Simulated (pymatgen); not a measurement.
# PrMo₂Si₂C: neutron powder diffraction

PrMo₂Si₂C in the tetragonal space group P4/mmm, with a = 4.214 Å and c = 5.409 Å. The neutron powder pattern was calculated from the crystal structure from 0° to 120° for neutrons of 2.52 Å (kinematic theory, the nuclei alone scatter, the atoms at rest). Lines under 0.5 % of the strongest are left out.

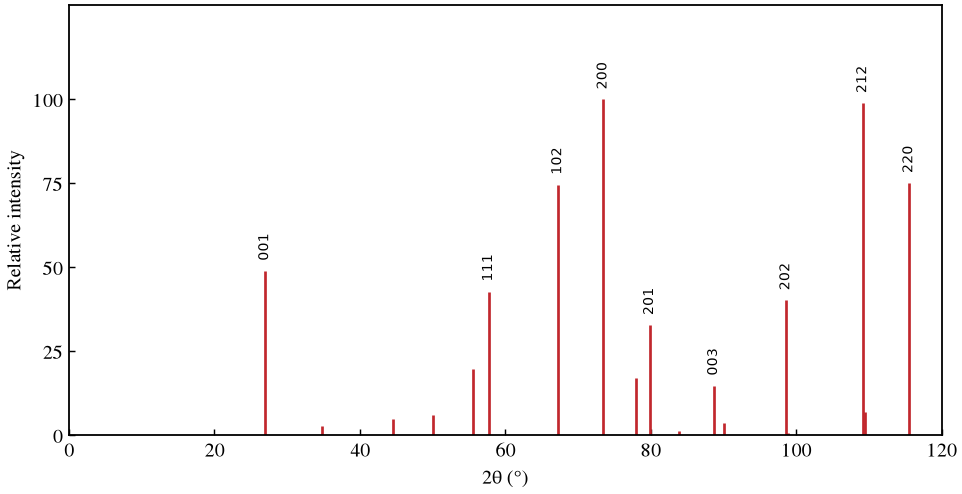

The strongest line is (200) at 2θ = 73.46°, which by Bragg's law belongs to a spacing of 2.107 Å. The next strongest, (212) at 109.16°, reaches 99 % of it. The first line, (001) at 26.94°, comes from the widest-spaced planes that reflect noticeably, 5.409 Å apart.

Cost of the run (pymatgen, neutron powder pattern, PrSi2Mo2C): 1.4 s of wall time on 1 thread of Arm Neoverse V1, shared host.
